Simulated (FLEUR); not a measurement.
# Magnetic state of ErS from several starts, part 2 of 3

Does ErS prefer parallel or opposed moments?

FLEUR MaX-R8.1; PBEsol with U = 7.5 eV on Er f; all-electron FLAPW, Dirac cores, scalar-relativistic bands.

So far. Step 2 (Run 1 (ferro +)): After 26 cycles the largest moment stands at 2.86 μB.

### 4. Start 3: antiferro q=(0,1/2,1/2) +-

Reversing part of the moments tests the sign of the couplings between them.

The cell is doubled to 4 atoms to hold this order. The mesh is halved along the doubled vector, so that both cells sample the same points. The k list default-1 (kpts.xml, not shown) is a Γ-centred 8×4×8 mesh.

File inp.xml:

```
<?xml version="1.0" encoding="UTF-8" standalone="no"?>
<fleurInput fleurInputVersion="0.39">
   <comment>
      ErS
   </comment>
   <calculationSetup>
      <cutoffs Kmax="3.79" Gmax="11.4" GmaxXC="11.4" numbands="0"/>
      <scfLoop itmax="130" minDistance="0.0001" maxIterBroyd="15" imix="Anderson" alpha="0.05" precondParam="0.0" spinf="2.0" sdNocoIR="T"/>
      <coreElectrons ctail="T" frcor="F" kcrel="0" coretail_lmax="0"/>
      <xcFunctional name="PBEs" relativisticCorrections="F"/>
      <magnetism jspins="2"/>
      <soc l_soc="F" theta="0.0" phi="0.0" spav="F"/>
      <expertModes spex="0" secvar="F"/>
      <geometryOptimization l_f="F" forcealpha="1.0" forcemix="BFGS" epsdisp="0.00001" epsforce="0.00001"/>
      <ldaU l_linMix="F" mixParam="0.05" spinf="1.0"/>
   </calculationSetup>
   <cell>
      <bzIntegration valenceElectrons="56.0" mode="hist" fermiSmearingEnergy="0.00110248">
         <kPointListSelection listName="default-1"/>
         <xi:include xmlns:xi="http://www.w3.org/2001/XInclude" href="kpts.xml"> </xi:include>
      </bzIntegration>
      <xi:include xmlns:xi="http://www.w3.org/2001/XInclude" href="sym.xml"> </xi:include>
      <bulkLattice scale="1.0">
         <bravaisMatrix>
            <row-1>    0.0000000000000000     5.1419447850365998     5.1419447850365998</row-1>
            <row-2>   10.2838895700731996     0.0000000000000000    10.2838895700731996</row-2>
            <row-3>   10.2838895700731996     5.1419447850365998     5.1419447850365998</row-3>
         </bravaisMatrix>
      </bulkLattice>
   </cell>
   <atomSpecies>
      <species name="Erbium (Er3.000" element="Er" atomicNumber="68">
         <mtSphere radius="2.8" gridPoints="925" logIncrement="0.014"/>
         <atomicCutoffs lmax="10" lnonsphr="8"/>
         <electronConfig flipSpins="F">
            <coreConfig>(1s1/2) (2s1/2) (2p1/2) (2p3/2) (3s1/2) (3p1/2) (3p3/2) (4s1/2) (3d3/2) (3d5/2) (4p1/2) (4p3/2) (4d3/2) (4d5/2)</coreConfig>
            <valenceConfig>(5s1/2) (5p1/2) (5p3/2) (6s1/2) (4f5/2) (4f7/2)</valenceConfig>
            <stateOccupation state="(4f5/2)" spinUp="3.0" spinDown="2.1428571428571"/>
            <stateOccupation state="(4f7/2)" spinUp="4.0" spinDown="2.8571428571429"/>
         </electronConfig>
         <energyParameters s="6" p="6" d="5" f="4"/>
         <ldaU l="3" U="7.5" J="0.0" l_amf="F"/>
         <lo type="SCLO" l="0" n="5" eDeriv="0"/>
         <lo type="SCLO" l="1" n="5" eDeriv="0"/>
      </species>
      <species name="Erbium (Er-3.000" element="Er" atomicNumber="68">
         <mtSphere radius="2.8" gridPoints="925" logIncrement="0.014"/>
         <atomicCutoffs lmax="10" lnonsphr="8"/>
         <electronConfig flipSpins="F">
            <coreConfig>(1s1/2) (2s1/2) (2p1/2) (2p3/2) (3s1/2) (3p1/2) (3p3/2) (4s1/2) (3d3/2) (3d5/2) (4p1/2) (4p3/2) (4d3/2) (4d5/2)</coreConfig>
            <valenceConfig>(5s1/2) (5p1/2) (5p3/2) (6s1/2) (4f5/2) (4f7/2)</valenceConfig>
            <stateOccupation state="(4f5/2)" spinUp="2.1428571428571" spinDown="3.0"/>
            <stateOccupation state="(4f7/2)" spinUp="2.8571428571429" spinDown="4.0"/>
         </electronConfig>
         <energyParameters s="6" p="6" d="5" f="4"/>
         <ldaU l="3" U="7.5" J="0.0" l_amf="F"/>
         <lo type="SCLO" l="0" n="5" eDeriv="0"/>
         <lo type="SCLO" l="1" n="5" eDeriv="0"/>
      </species>
      <species name="Sulfur (S)" element="S" atomicNumber="16">
         <mtSphere radius="1.98" gridPoints="655" logIncrement="0.018"/>
         <atomicCutoffs lmax="8" lnonsphr="6"/>
         <electronConfig flipSpins="F">
            <coreConfig>(1s1/2) (2s1/2) (2p1/2) (2p3/2)</coreConfig>
            <valenceConfig>(3s1/2) (3p1/2) (3p3/2)</valenceConfig>
            <stateOccupation state="(3p1/2)" spinUp="0.666667" spinDown="0.666667"/>
            <stateOccupation state="(3p3/2)" spinUp="1.333333" spinDown="1.333333"/>
         </electronConfig>
         <energyParameters s="3" p="3" d="3" f="4"/>
      </species>
   </atomSpecies>
   <atomGroups>
      <atomGroup species="Erbium (Er3.000">
         <relPos label="                   1">.0000000000 .0000000000 .0000000000</relPos>
         <force calculate="T" relaxXYZ="TTT"/>
      </atomGroup>
      <atomGroup species="Erbium (Er-3.000">
         <relPos label="                   2">.0000000000 1.000/2.000 .0000000000</relPos>
         <force calculate="T" relaxXYZ="TTT"/>
      </atomGroup>
      <atomGroup species="Sulfur (S)">
         <relPos label="                   3">1.000/2.000 .0000000000 1.000/2.000</relPos>
         <force calculate="T" relaxXYZ="TTT"/>
      </atomGroup>
      <atomGroup species="Sulfur (S)">
         <relPos label="                   4">1.000/2.000 1.000/2.000 1.000/2.000</relPos>
         <force calculate="T" relaxXYZ="TTT"/>
      </atomGroup>
   </atomGroups>
   <output dos="F" band="F" slice="F">
      <bandDOS minEnergy="-.5*Htr" maxEnergy="0.5*Htr" sigma="0.015" storeEVData="T"/>
      <plotting iplot="0" polar="F">
         <plot TwoD="T" vec1="  1.0  0.0  0.0" vec2="  0.0  1.0  0.0" vec3="  0.0  0.0  1.0" zero="  0.0  0.0  0.0" file="plot"/>
      </plotting>
      <moessbauerParams electricFieldGradient="F" isomerShift="F" coreHyperfine="F" valenceHyperfine="F"/>
   </output>
</fleurInput>
```

File crystal.txt:

```
ErS
&input film=F cartesian=F /
0.00000000000  2.72100000000  2.72100000000
5.44200000000  0.00000000000  5.44200000000
5.44200000000  2.72100000000  2.72100000000
1.8897261246
1.0 1.0 1.0

4
68 0.00000000000  0.00000000000  0.00000000000 : 3.000
68 0.00000000000  0.50000000000  0.00000000000 : -3.000
16 0.50000000000  0.00000000000  0.50000000000
16 0.50000000000  0.50000000000  0.50000000000

&kpt div1=8 div2=4 div3=8 gamma=T /
```

On the command line:

```bash
OMP_NUM_THREADS=1 inpgen -f crystal.txt > inpgen.log  # inp.xml is then edited as shown
OMP_NUM_THREADS=1 mpirun -n 4 fleur_MPI > fleur.log
```

Log:

```text
[banner, memory and clock lines left out]
Welcome to FLEUR        (www.flapw.de)
      MaX-Release 8.1          (www.max-centre.eu)

 ========== k-point set info ==========
 Selected k-point list: default-1
 k-point list type: mesh
 0 x 0 x 0
 Number of k points: 80

 [... set-up left out ...]
 Iteration:     1   Distance:      55.52923991 me/bohr^3
 Iteration:     2   Distance:      50.89288792 me/bohr^3
 Iteration:     3   Distance:      39.46943365 me/bohr^3
 Iteration:     4   Distance:      37.32008333 me/bohr^3
 Iteration:     5   Distance:      62.09324771 me/bohr^3
[...]
[... left out ...]
            <freeEnergy value="-26988.4747174650"/>
            <extrapolationTo0K value="-26988.4745100753"/>
         </totalEnergy>
         [... left out ...]
         <ldaUDensityMatrixConvergence>
            <distance spin="1" distance="0.000002"/>
            <distance spin="2" distance="0.000002"/>
         </ldaUDensityMatrixConvergence>
         <densityConvergence units="me/bohr^3">
            <chargeDensity spin="1" distance="0.0000299480"/>
            <chargeDensity spin="2" distance="0.0000331618"/>
            <overallChargeDensity distance="0.0000541769"/>
            <spinDensity distance="0.0000325274"/>
         </densityConvergence>
      </iteration>
```

Elapsed: 6.4 min, on 4 MPI ranks of Intel Xeon 6975P-C (Granite Rapids), shared host; peak memory 0.52 GiB; 26 min of CPU time.

Spin moment in the muffin-tin sphere by atom:

```csv
atom,spin moment in the muffin-tin sphere (μB)
Er1,2.91
Er2,-2.91
S3,0.00
S4,0.00
```

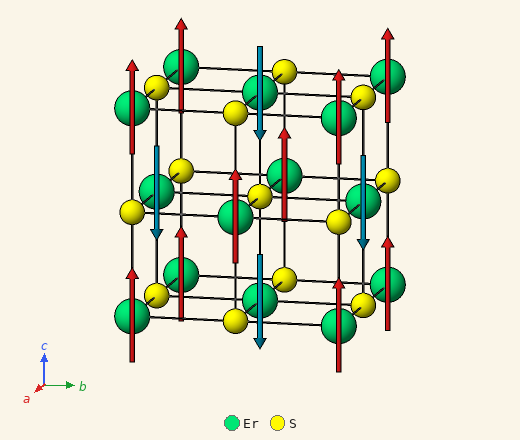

Spin moment in the muffin-tin sphere as arrows, the longest 2.91 μB. Up and down stand for the sign. Arrows give size and sign along the axis of quantisation, drawn up and down the page. The two directions have two colours. Some periodic images of atoms are drawn too.

Read from the output:

```yaml
free_energy: -734393.8097 eV
program_s_band_gap_on_this_mesh_in_a_metal_only_a_level_spacing: 0.04277 eV
magnetization: 0 μB
final_state: antiferromagnetic
```

It lies 0.370 meV a seeded atom under the first start, and its largest moment is 2.91 μB against 2.86 μB.

### 5. An attempt with other settings

A slip in the input shows what the program catches and what it lets pass.

File inp.xml:

```
<?xml version="1.0" encoding="UTF-8" standalone="no"?>
<fleurInput fleurInputVersion="0.39">
   <comment>
      ErS
   </comment>
   <calculationSetup>
      <cutoffs Kmax="3.79" Gmax="11.4" GmaxXC="11.4" numbands="0"/>
      <scfLoop itmax="100" minDistance="0.0001" maxIterBroyd="15" imix="Anderson" alpha="0.05" precondParam="0.0" spinf="2.0" sdNocoIR="T"/>
      <coreElectrons ctail="T" frcor="F" kcrel="0" coretail_lmax="0"/>
      <xcFunctional name="PBEs" relativisticCorrections="F"/>
      <magnetism jspins="2"/>
      <soc l_soc="F" theta="0.0" phi="0.0" spav="F"/>
      <expertModes spex="0" secvar="F"/>
      <geometryOptimization l_f="F" forcealpha="1.0" forcemix="BFGS" epsdisp="0.00001" epsforce="0.00001"/>
      <ldaU l_linMix="F" mixParam="0.05" spinf="1.0"/>
   </calculationSetup>
   <cell>
      <bzIntegration valenceElectrons="26.0" mode="hist" fermiSmearingEnergy="0.00110248">
         <kPointListSelection listName="default-1"/>
         <xi:include xmlns:xi="http://www.w3.org/2001/XInclude" href="kpts.xml"> </xi:include>
      </bzIntegration>
      <xi:include xmlns:xi="http://www.w3.org/2001/XInclude" href="sym.xml"> </xi:include>
      <bulkLattice scale="1.0">
         <bravaisMatrix>
            <row-1>    0.0000000000000000     5.1419447850365998     5.1419447850365998</row-1>
            <row-2>    5.1419447850365998     0.0000000000000000     5.1419447850365998</row-2>
            <row-3>    5.1419447850365998     5.1419447850365998     0.0000000000000000</row-3>
         </bravaisMatrix>
      </bulkLattice>
   </cell>
   <atomSpecies>
      <species name="Erbium (Er3.000" element="Er" atomicNumber="68">
         <mtSphere radius="2.8" gridPoints="925" logIncrement="0.014"/>
         <atomicCutoffs lmax="10" lnonsphr="8"/>
         <electronConfig flipSpins="F">
            <coreConfig>(1s1/2) (2s1/2) (2p1/2) (2p3/2) (3s1/2) (3p1/2) (3p3/2) (4s1/2) (3d3/2) (3d5/2) (4p1/2) (4p3/2) (4d3/2) (4d5/2)</coreConfig>
            <valenceConfig>(5s1/2) (5p1/2) (5p3/2) (6s1/2) (4f5/2) (4f7/2)</valenceConfig>
            <stateOccupation state="(4f5/2)" spinUp="3.0" spinDown="2.1428571428571"/>
            <stateOccupation state="(4f7/2)" spinUp="4.0" spinDown="2.8571428571429"/>
         </electronConfig>
         <energyParameters s="6" p="6" d="5" f="4"/>
         <ldaU l="3" U="7.5" J="0.0" l_amf="F"/>
         <lo type="SCLO" l="0" n="5" eDeriv="0"/>
         <lo type="SCLO" l="1" n="5" eDeriv="0"/>
      </species>
      <species name="Sulfur (S)" element="S" atomicNumber="16">
         <mtSphere radius="1.98" gridPoints="655" logIncrement="0.018"/>
         <atomicCutoffs lmax="8" lnonsphr="6"/>
         <electronConfig flipSpins="F">
            <coreConfig>(1s1/2) (2s1/2) (2p1/2) (2p3/2)</coreConfig>
            <valenceConfig>(3s1/2) (3p1/2) (3p3/2)</valenceConfig>
            <stateOccupation state="(3p1/2)" spinUp="0.666667" spinDown="0.666667"/>
            <stateOccupation state="(3p3/2)" spinUp="1.333333" spinDown="1.333333"/>
         </electronConfig>
         <energyParameters s="3" p="3" d="3" f="4"/>
      </species>
   </atomSpecies>
   <atomGroups>
      <atomGroup species="Erbium (Er3.000">
         <relPos label="                   1">.0000000000 .0000000000 .0000000000</relPos>
         <force calculate="T" relaxXYZ="TTT"/>
      </atomGroup>
      <atomGroup species="Sulfur (S)">
         <relPos label="                   2">1.000/2.000 1.000/2.000 1.000/2.000</relPos>
         <force calculate="T" relaxXYZ="TTT"/>
      </atomGroup>
   </atomGroups>
   <output dos="F" band="F" slice="F">
      <bandDOS minEnergy="-.5*Htr" maxEnergy="0.5*Htr" sigma="0.015" storeEVData="T"/>
      <plotting iplot="0" polar="F">
         <plot TwoD="T" vec1="  1.0  0.0  0.0" vec2="  0.0  1.0  0.0" vec3="  0.0  0.0  1.0" zero="  0.0  0.0  0.0" file="plot"/>
      </plotting>
      <moessbauerParams electricFieldGradient="F" isomerShift="F" coreHyperfine="F" valenceHyperfine="F"/>
   </output>
</fleurInput>
```

File crystal.txt:

```
ErS
&input film=F cartesian=F /
0.00000000000  2.72100000000  2.72100000000
2.72100000000  0.00000000000  2.72100000000
2.72100000000  2.72100000000  0.00000000000
1.8897261246
1.0 1.0 1.0

2
68 0.00000000000  0.00000000000  0.00000000000 : 3.000
16 0.50000000000  0.50000000000  0.50000000000

&kpt div1=8 div2=8 div3=8 gamma=T /
```

Log:

```text
[banner, memory and clock lines left out]
Welcome to FLEUR        (www.flapw.de)
      MaX-Release 8.1          (www.max-centre.eu)

 ========== k-point set info ==========
 Selected k-point list: default-1
 k-point list type: mesh
 0 x 0 x 0
 Number of k points: 32

 ------------Calculation Setup---------------------------
 Number of PE/node        :            4
 Number of OMP-threads    :            1
 k-points in parallel     :            4
 pe's per k-point         :            1
 No of k-point loops      :            8
 Eigenvalue solver        :       lapack
 Number of basis functions:          274
 Approximate size of matrices (H+S) per k-point:         0.001 GB
************FLEUR-Warning*****************
Error message: Starting density not charge neutral
Error occurred in subroutine: stden.f90
Hint: Your electronic configuration might be broken
Error from PE:0/4
*****************************************
Warnings not ignored. To make the warning nonfatal create a file 'JUDFT_WARN_ONLY' in the working directory or start FLEUR with the -warn_only command line option.
Memory (rank 0): 0.036 GB (peak 0.030 GB)
```

Wall time 3 s (4 MPI ranks); peak memory 0.24 GiB.

The run ended with an error.

The program's message: “Starting density not charge neutral”

The fault in the input: two valence electrons too few.

valenceElectrons must match the valence configurations of all atoms.

### 6. The states side by side

Free energies are divided by the number of seeded atoms, so that cells of unlike size compare. Wavevectors q in the names are fractions of the primitive cell's reciprocal vectors.

Orders:

```csv
start,final state,typed order kept,energy over the lowest (meV a seeded atom),largest sphere moment (μB),net moment (μB a primitive cell),mesh matched,CPU time (s)
ferro +,ferromagnetic,yes,0.3702,2.86,2.801,yes,57.95
"antiferro q=(0,1/2,1/2) +-",antiferromagnetic,yes,0,2.912,0,yes,1547
```

(Continued in part 3 of 3.)

[Logs and program files are shortened in this print: banners, set-up blocks, solver, clock and traceback lines can be left out without a mark of their own.]

[Logs are printed without paths, hosts, clocks, repeated set-up lines and the standing remarks that a program may print on its own settings, such as how far it seeks lower states.]

[Hosts, paths, dates, database ids (printed as entryN), source tags and the programs' standing remarks are cut or masked in the printed files.]

[Where a cell is said to come from a database of computed structures, the database is the Materials Project.]
